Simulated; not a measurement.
# SiH− (triplet): wave-function methods side by side at distance Si1–H2 = 2.895 Å, aug-cc-pVDZ, part 2 of 2

Gaussian basis; aug-cc-pVDZ, core rule «outside noble gas», up to 5 orbitals frozen. The steps go on from the part before.

## (11) CASSCF and MRCISD+Q, 6 electrons in 5 orbitals

in.yaml

```yaml
crystal:
  periodic: [false, false, false]
  atoms:
    - {symbol: Si, position_ang: [0.000000, 0.000000, 0.000000]}
    - {symbol: H, position_ang: [0.000000, 0.000000, 2.895000]}
basis:
  gaussian: {orbitals: aug-cc-pVDZ}
total_charge: -1
magnetization: {spin_polarized: false, initial_magnetization: 2}
correlation: {method: fic_mrcisd_q, electrons: outside_noble_gas, active_space: {window: {electrons: 6, orbitals: 5}, shells: [{species: H, l: s, shell: 1}, {species: Si, l: s, shell: 3}, {species: Si, l: p, shell: 3}]}}
```

On the command line:

```console
dft run in.yaml --threads 1 --pin off --events-out ev --progress --plain --max-ram 2393MiB
```

What it wrote, shortened:

```text
Functional definition: HF
  name "HF"
  cite "Fock, Z. Phys. 61, 126 (1930) doi:10.1007/BF01340294"
  parent pbe
[...]
614 factors; integrals over basis functions are off by at most 1.9e-7 eV
[...]
mean field -7874.29642259 eV, -289.3750561405 hartree, gradient 1.9e-6 eV, S^2 2.000000; 14 other end points of the search recorded, 0 dependent functions left out
reference -7874.29642259 eV, -289.3750561405 hartree; 9, 7 occupied and 27, 29 virtual orbitals, 614 factors
state -7875.18898957 eV, -289.4078573720 hartree
contracted CI cycle   1: correlation 0.00000000 eV, 0.0000000000 hartree, residual 8.72e0 eV
contracted CI cycle   2: correlation -2.24007513 eV, -0.0823212428 hartree, residual 1.74e0 eV
contracted CI cycle   3: correlation -2.33139289 eV, -0.0856771084 hartree, residual 4.51e-1 eV
contracted CI cycle   4: correlation -2.33706507 eV, -0.0858855571 hartree, residual 1.48e-1 eV
contracted CI cycle   5: correlation -2.33771021 eV, -0.0859092658 hartree, residual 5.18e-2 eV
contracted CI cycle   6: correlation -2.33778162 eV, -0.0859118901 hartree, residual 1.58e-2 eV
contracted CI cycle   7: correlation -2.33778896 eV, -0.0859121596 hartree, residual 4.74e-3 eV
contracted CI cycle   8: correlation -2.33778961 eV, -0.0859121835 hartree, residual 1.46e-3 eV
contracted CI cycle   9: correlation -2.33778967 eV, -0.0859121856 hartree, residual 4.34e-4 eV
state -7875.18898957 eV, -289.4078573720 hartree; corrected -7877.72823382 eV, -289.5011728769 hartree
Total energy: -7877.72823382 eV, -289.5011728769 hartree
Checks for a lower state left out: starts, orbital_swaps
```

Run time: 1.4 s. Hardware: 1 thread of Arm Neoverse V1, shared host.

From the report: 24 determinants; active occupations 2.00, 1.79, 1.00, 1.00, 0.21.

## (12) CASSCF and NEVPT2, 6 electrons in 5 orbitals

in.yaml

```yaml
crystal:
  periodic: [false, false, false]
  atoms:
    - {symbol: Si, position_ang: [0.000000, 0.000000, 0.000000]}
    - {symbol: H, position_ang: [0.000000, 0.000000, 2.895000]}
basis:
  gaussian: {orbitals: aug-cc-pVDZ}
total_charge: -1
magnetization: {spin_polarized: false, initial_magnetization: 2}
correlation: {method: sc_nevpt2, electrons: outside_noble_gas, active_space: {window: {electrons: 6, orbitals: 5}, shells: [{species: H, l: s, shell: 1}, {species: Si, l: s, shell: 3}, {species: Si, l: p, shell: 3}]}}
```

The command is unchanged.

What it wrote, shortened:

```text
Functional definition: HF
  name "HF"
  cite "Fock, Z. Phys. 61, 126 (1930) doi:10.1007/BF01340294"
  parent pbe
[...]
614 factors; integrals over basis functions are off by at most 1.9e-7 eV
[...]
mean field -7874.29642259 eV, -289.3750561405 hartree, gradient 1.9e-6 eV, S^2 2.000000; 14 other end points of the search recorded, 0 dependent functions left out
reference -7874.29642259 eV, -289.3750561405 hartree; 9, 7 occupied and 27, 29 virtual orbitals, 614 factors
state -7875.18898957 eV, -289.4078573720 hartree
state -7875.18898957 eV, -289.4078573720 hartree; corrected -7876.96908325 eV, -289.4732746079 hartree
Total energy: -7876.96908325 eV, -289.4732746079 hartree
Checks for a lower state left out: starts, orbital_swaps
```

It took 1.2 s on 1 thread of Arm Neoverse V1, shared host.

From the report: 24 determinants; active occupations 2.00, 1.79, 1.00, 1.00, 0.21.

## (13) Full CI

in.yaml

```yaml
crystal:
  periodic: [false, false, false]
  atoms:
    - {symbol: Si, position_ang: [0.000000, 0.000000, 0.000000]}
    - {symbol: H, position_ang: [0.000000, 0.000000, 2.895000]}
basis:
  gaussian: {orbitals: aug-cc-pVDZ}
total_charge: -1
magnetization: {spin_polarized: false, initial_magnetization: 2}
correlation: {method: fci, electrons: outside_noble_gas}
```

Same command.

What it wrote, shortened:

```text
Functional definition: HF
  name "HF"
  cite "Fock, Z. Phys. 61, 126 (1930) doi:10.1007/BF01340294"
  parent pbe
[...]
614 factors; integrals over basis functions are off by at most 1.9e-7 eV
[...]
mean field -7874.29642259 eV, -289.3750561405 hartree, gradient 1.9e-6 eV, S^2 2.000000; 14 other end points of the search recorded, 0 dependent functions left out
[...]
determinant -7874.29642259 eV, -289.3750561405 hartree, with singles and doubles -7877.49289911 eV, -289.4925244860 hartree
determinant -7873.21264161 eV, -289.3352279241 hartree, with singles and doubles -7876.33707984 eV, -289.4500489109 hartree
determinant -7872.80738712 eV, -289.3203350961 hartree, with singles and doubles -7875.49677088 eV, -289.4191681266 hartree
unrestricted determinant -7874.77240842 eV, -289.3925482970 hartree, S^2 2.7093
5 core orbitals not correlated: weight in the atoms' cores, before any rotation towards them, 1.000 or more for the frozen orbitals, at most 0.000 for the correlated occupied ones
reference -7874.29642259 eV, -289.3750561405 hartree; 4, 2 occupied and 27, 29 virtual orbitals, 614 factors
state -7877.70351857 eV, -289.5002646081 hartree
Total energy: -7877.70351857 eV, -289.5002646081 hartree
```

Wall time 73 s (1 thread of Arm Neoverse V1, shared host); peak memory 0.65 GiB.

From the report: 5,037,396 determinants, symmetry A2.

## (14) How many determinants matter

Natural occupations of the FCI state about the gap (report; correlated orbitals 1 to 10): 1.919, 1.772, 0.979, 0.979, 0.204, 0.017, 0.016, 0.016, 0.015, 0.015. The count of effectively unpaired electrons, Σ n²(2 − n)², is 2.33; a single determinant of this spin has 2.

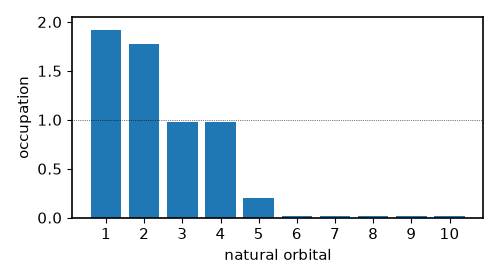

Natural occupations of the FCI state.

## (15) Misses and costs

The yardstick is full CI for this spin, exact in this basis with these frozen cores. Rows without a time are mean-field rows or come out of runs for another level: lower rungs of the coupled-cluster runs, CASSCF and MRCISD of the multireference runs, or the Hartree-Fock search.

Differences are taken before rounding.

```csv
method,energy from the lowest ROHF (meV),from FCI (meV),time
ROHF,0.0,+3407.1,
UHF,-476.0,+2931.1,
RMP2,-2307.7,+1099.4,
UMP2,-2384.6,+1022.5,
CISD,-3029.1,+378.0,1.4 s
RCCSD,-3200.2,+206.9,
UCCSD,-3203.5,+203.6,
RCCSD(T),-3343.6,+63.5,3 s
UCCSD(T),-3326.4,+80.7,3.2 s
BCCD(T),-3342.6,+64.5,3.3 s
RCCSDT,-3394.2,+12.9,
UCCSDT,-3395.4,+11.7,
RCCSDT(Q),-3404.2,+2.9,8.5 s
UCCSDT(Q),-3405.7,+1.4,8.5 s
CASSCF pair,-864.4,+2542.7,
NEVPT2 pair,-2717.7,+689.4,1.1 s
MRCISD pair,-3227.5,+179.6,
MRCISD+Q pair,-3436.3,-29.3,1.4 s
CASSCF valence,-892.6,+2514.5,
NEVPT2 valence,-2672.7,+734.4,1.2 s
MRCISD valence,-3230.4,+176.7,
MRCISD+Q valence,-3431.8,-24.7,1.4 s
FCI,-3407.1,0,73 s
```

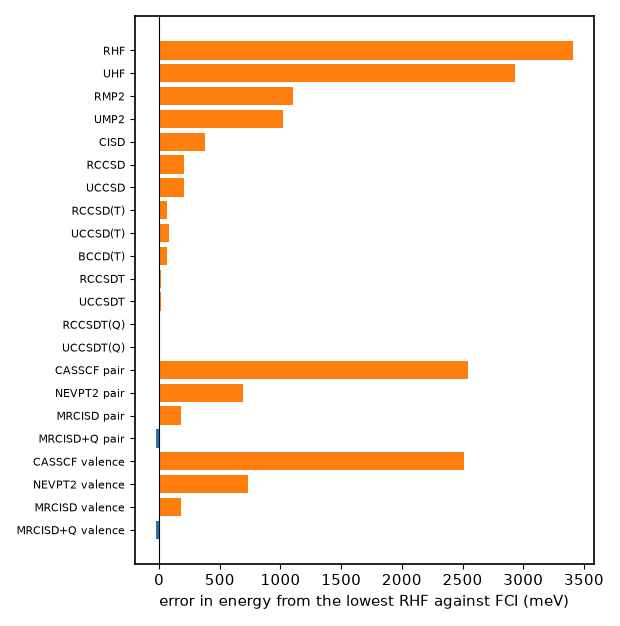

Error of each method against FCI.

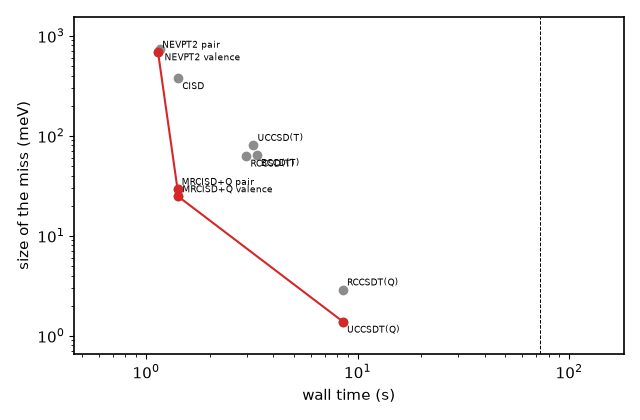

Miss against cost. Red marks the levels that no quicker level drawn beats (of those quicker than the yardstick), and the dashed line is the time of FCI. Times are from a shared host.

## (16) Summary of results

The summary covers parts 1 to 2.

```
                         quantity                                                                  value
          FCI from the ROHF energy                                                             -3.4071 eV
                    RMP2 from FCI                                                            +1099.4 meV
                    UMP2 from FCI                                                            +1022.5 meV
                   RCCSD from FCI                                                             +206.9 meV
                RCCSD(T) from FCI                                                              +63.5 meV
                UCCSD(T) from FCI                                                              +80.7 meV
               RCCSDT(Q) from FCI                                                               +2.9 meV
               UCCSDT(Q) from FCI                                                               +1.4 meV
             NEVPT2 pair from FCI                                                             +689.4 meV
           MRCISD+Q pair from FCI                                                              -29.3 meV
          NEVPT2 valence from FCI                                                             +734.4 meV
levels within 1 kcal/mol (43 meV)  RCCSDT, UCCSDT, RCCSDT(Q), UCCSDT(Q), MRCISD+Q pair, MRCISD+Q valence
                    T1 diagnostic                                                                  0.072
   effectively unpaired electrons                                                                   2.33
```

In words: RCCSD(T) misses by +63.5 meV, 1.9 % of the correlation energy. MRCISD+Q pair, MRCISD+Q valence fall below full CI: the +Q correction isn't variational, and the cores differ from full CI's. The occupations show static correlation (2.33 effectively unpaired electrons where one determinant has 2). Of the multireference levels listed MRCISD+Q valence comes nearest in total energy (-24.7 meV), which doesn't show that its space is the better one. These misses are within one basis, not against nature; the frozen cores of restricted and unrestricted runs differ, which can shift their rows.

Levels on UHF freeze UHF's core orbitals, full CI those of ROHF, so the U rows can settle a little off it for that reason alone.

With open shells the CI space here admits some higher excitations, so it is larger than plain CISD.

For cost: UCCSDT(Q) gets within 1.4 meV in 8.5 s, where FCI took 73 s; the quickest level in the cost chart, NEVPT2 pair, takes 1.1 s and misses by 689.4 meV.
